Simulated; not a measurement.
**Al2HF (singlet): one geometry, many settings**

What do other methods and options give for Al2HF (singlet) at this geometry, and how long do they take?

Method: the settings change from run to run; program: unnamed code, Gaussian basis.

19 further runs of the same task are left out: 8 that didn't finish, 11 set aside as unsound or not needed.

### 1 The geometry

The geometry is a PBE0/def2-TZVP stationary point (not a proven minimum).

4 atoms, charge 0, spin multiplicity 1.

Atoms are counted from 1 here; the program's logs count them from 0.

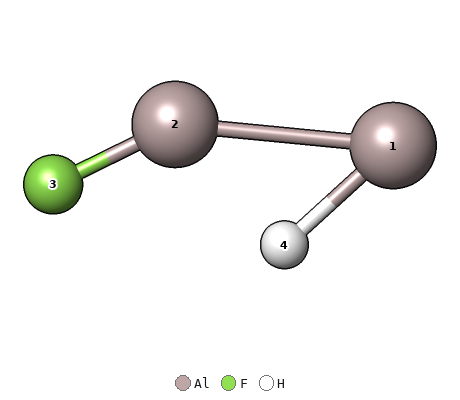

The structure; aluminium light grey, fluorine green, hydrogen white; atoms are numbered from 1 in the order of the file.

### 2 CCSDT(Q) on UHF/STO-3G

in.yaml

```yaml
crystal:
  periodic: [false, false, false]
  atoms:
    - {symbol: Al, position_ang: [0.000000, 0.086032, 2.051632]}
    - {symbol: Al, position_ang: [0.000000, -0.340512, -0.585065]}
    - {symbol: F, position_ang: [0.000000, 0.297062, -2.117226]}
    - {symbol: H, position_ang: [0.000000, 1.212928, 0.648553]}
basis:
  gaussian: {orbitals: STO-3G}
magnetization: {spin_polarized: true, initial_magnetization: 0}
correlation: {method: ccsdt_q, electrons: valence}
scf: {lower_state_search: off}
```

Launch:

```
> dft run in.yaml --threads 1 --pin off --events-out ev --progress --plain --max-ram 2393MiB
```

The log of the run, cut to the lines that bear on the results:

```text
Functional definition: HF
  name "HF"
  cite "Fock, Z. Phys. 61, 126 (1930) doi:10.1007/BF01340294"
  parent pbe
[...]
406 factors; integrals over basis functions are off by at most 4.5e-8 eV
[...]
mean field -15688.44501458 eV, -576.5397202758 hartree, gradient 2.3e-6 eV, S^2 0.000000; 0 other end points of the search recorded, 0 dependent functions left out
11 core orbitals not correlated: weight in the atoms' cores, before any rotation towards them, 1.000 or more for the frozen orbitals, at most 0.000 for the correlated occupied ones
reference -15688.44501458 eV, -576.5397202758 hartree; 7, 7 occupied and 6, 6 virtual orbitals, 406 factors
second order -1.97207746 eV of doubles, -0.00000000 eV of singles
cycle   1  -2.31661756 eV  change   -3.4e-1 eV  update   1.1e-1
[...]
cycle  18  -2.86080677 eV  change    8.5e-7 eV  update   8.7e-7
perturbative correction -0.01903160 eV, -0.0006993985 hartree
Total energy: -15691.32485295 eV, -576.6455523840 hartree
Checks for a lower state left out: stability, starts, cluster_reference, orbital_swaps, neighbouring_geometries, increment
```

Wall time 8.5 s (1 thread of AMD EPYC, shared host).

From the report: ⟨S²⟩ of the determinant 0.000 (pure singlet: 0.00); correlation -2.8798 eV; T1 0.020; largest double amplitude 0.10.

### 3 MP2 on RHF/6-31G

Changes to in.yaml since step 2:

```diff
@@ -8,5 +8,4 @@
 basis:
-  gaussian: {orbitals: STO-3G}
-magnetization: {spin_polarized: true, initial_magnetization: 0}
-correlation: {method: ccsdt_q, electrons: valence}
-scf: {lower_state_search: off}
+  gaussian: {orbitals: 6-31G}
+magnetization: {spin_polarized: false}
+correlation: {method: mp2, electrons: outside_noble_gas}
```

Launched as before.

The log of the run:

```text
Functional definition: HF
  name "HF"
  cite "Fock, Z. Phys. 61, 126 (1930) doi:10.1007/BF01340294"
  parent pbe
  exchange = exact_x
  correlation = 0
386 factors; integrals over basis functions are off by at most 1.6e-4 eV
mean field evaluation 1: about -15883.7454 eV, gradient 3.0e1 eV
mean field evaluation 2: about -15883.7513 eV, gradient 3.0e1 eV
mean field evaluation 4: about -15885.7968 eV, gradient 1.5e0 eV
mean field evaluation 8: about -15885.8236 eV, gradient 3.9e-4 eV
mean field -15885.82362061 eV, -583.7932502596 hartree, gradient 1.3e-6 eV, S^2 0.000000; 0 other end points of the search recorded, 0 dependent functions left out; unrestricted orbitals would lower it
mean field evaluation 16: about -15885.7914 eV, gradient 1.5e0 eV
11 core orbitals not correlated: weight in the atoms' cores, before any rotation towards them, 1.000 or more for the frozen orbitals, at most 0.000 for the correlated occupied ones
reference -15885.82362061 eV, -583.7932502596 hartree; 7, 7 occupied and 19, 19 virtual orbitals, 386 factors
second order -5.18172363 eV of doubles, -0.00000000 eV of singles
Total energy: -15891.00534424 eV, -583.9836750905 hartree
```

It took 1.5 s on 1 thread of AMD EPYC, shared host.

### 4 CISD/cc-pVDZ

Changes to in.yaml since step 3:

```diff
@@ -8,4 +8,4 @@
 basis:
-  gaussian: {orbitals: 6-31G}
-magnetization: {spin_polarized: false}
-correlation: {method: mp2, electrons: outside_noble_gas}
+  gaussian: {orbitals: cc-pVDZ}
+correlation: {active_space: {ras: {orbitals: [7, 0, 37], electrons: 14, max_holes: 2, max_particles: 2}, fixed_orbitals: true}}
+output: {forces: true}
```

Same command.

The log of the run, cut to the lines that bear on the results:

```text
Functional definition: HF
  name "HF"
  cite "Fock, Z. Phys. 61, 126 (1930) doi:10.1007/BF01340294"
  parent pbe
[...]
533 factors; integrals over basis functions are off by at most 1.2e-3 eV
[...]
mean field -15888.04905093 eV, -583.8750333154 hartree, gradient 3.0e-6 eV, S^2 0.000000; 1 other end points of the search recorded, 0 dependent functions left out
reference -15888.04905093 eV, -583.8750333154 hartree; 18, 18 occupied and 37, 37 virtual orbitals, 533 factors
state -15896.04707289 eV, -584.1689552010 hartree
[...]
Total energy: -15896.04707289 eV, -584.1689552010 hartree
Atom 0 at     0.000000     0.086032     2.051632 Å, force     0.000000     0.094519     0.194153 eV/Å
Atom 1 at     0.000000    -0.340512    -0.585065 Å, force    -0.000000    -0.551849     0.854423 eV/Å
Atom 2 at     0.000000     0.297062    -2.117226 Å, force    -0.000000     0.485353    -1.110528 eV/Å
Atom 3 at     0.000000     1.212928     0.648553 Å, force     0.000000    -0.028024     0.061953 eV/Å
Dipole moment:     0.000000    -0.056849     0.301618 e Å
```

Wall time 12 s (1 thread of AMD EPYC, shared host).

From the report: 50,558 determinants.

### 5 CCSDT/6-31G

Changes to in.yaml since step 4:

```diff
@@ -8,4 +8,6 @@
 basis:
-  gaussian: {orbitals: cc-pVDZ}
-correlation: {active_space: {ras: {orbitals: [7, 0, 37], electrons: 14, max_holes: 2, max_particles: 2}, fixed_orbitals: true}}
+  gaussian: {orbitals: 6-31G}
+magnetization: {spin_polarized: true, initial_magnetization: 0}
+hamiltonian: {xc: {name: B3LYP}}
+correlation: {method: ccsdt, electrons: outside_noble_gas}
 output: {forces: true}
```

The command is unchanged.

The log of the run, cut to the lines that bear on the results:

```text
Functional definition: B3LYP
  name "B3LYP"
  cite "Stephens, Devlin, Chabalowski & Frisch, J. Phys. Chem. 98, 11623 (1994) doi:10.1021/j100096a001"
  cite "Becke, Phys. Rev. A 38, 3098 (1988) doi:10.1103/PhysRevA.38.3098"
  cite "Lee, Yang & Parr, Phys. Rev. B 37, 785 (1988) doi:10.1103/PhysRevB.37.785"
  cite "Vosko, Wilk & Nusair, Can. J. Phys. 58, 1200 (1980) doi:10.1139/p80-159"
[...]
729 factors; integrals over basis functions are off by at most 1.5e-7 eV
[...]
mean field -15926.43262568 eV, -585.2856036699 hartree, gradient 1.9e-6 eV, S^2 0.000000; 4 other end points of the search recorded, 0 dependent functions left out
11 core orbitals not correlated: weight in the atoms' cores, before any rotation towards them, 1.000 or more for the frozen orbitals, at most 0.000 for the correlated occupied ones
reference -15885.30928940 eV, -583.7743489362 hartree; 7, 7 occupied and 19, 19 virtual orbitals, 729 factors
second order -5.65524869 eV of doubles, -0.33954633 eV of singles
cycle   1  -5.73437827 eV  change    2.5e-1 eV  update   1.3e-1
[...]
cycle  19  -6.34586044 eV  change    4.0e-7 eV  update   6.0e-7
[...]
Total energy: -15891.65514984 eV, -584.0075550059 hartree
Atom 0 at     0.000000     0.086032     2.051632 Å, force     0.000000    -0.040494     0.883899 eV/Å
Atom 1 at     0.000000    -0.340512    -0.585065 Å, force    -0.000000    -1.075311     1.121043 eV/Å
Atom 2 at     0.000000     0.297062    -2.117226 Å, force     0.000000     0.812309    -1.922305 eV/Å
Atom 3 at     0.000000     1.212928     0.648553 Å, force    -0.000000     0.303497    -0.082637 eV/Å
Dipole moment:    -0.000000    -0.081331     0.499778 e Å
```

Wall time 1.9 min (1 thread of AMD EPYC, shared host); peak memory 0.6 GiB.

From the report: ⟨S²⟩ of the determinant 0.000 (pure singlet: 0.00); correlation -6.3459 eV; T1 0.016; largest double amplitude 0.11. The orbitals are Kohn-Sham ones, so correlation energy and T1 don't compare with those on Hartree-Fock orbitals.

### 6 All runs side by side

| level | correlated | functions | energy (eV) | time |
| --- | --- | --- | --- | --- |
| CCSDT(Q) on UHF/STO-3G | valence | 24 | -15691.3249 | 8.5 s |
| MP2 on RHF/6-31G | outside noble gas | 37 | -15891.0053 | 1.5 s |
| CISD/cc-pVDZ | valence | 55 | -15896.0471 | 12 s |
| CCSDT/6-31G (on B3LYP orbitals) | outside noble gas | 37 | -15891.6551 | 1.9 min |

### 7 Results

| quantity | value |
| --- | --- |
| runs | 4 |
| quickest | MP2 on RHF/6-31G, 1.5 s |
| slowest | CCSDT/6-31G (on B3LYP orbitals), 1.9 min |

What this shows: Total energies in different bases, with other cores or another treatment of relativity can't be set against each other. CCSDT/6-31G (on B3LYP orbitals) took 78 times as long as MP2 on RHF/6-31G; the jobs differ in more than the method.
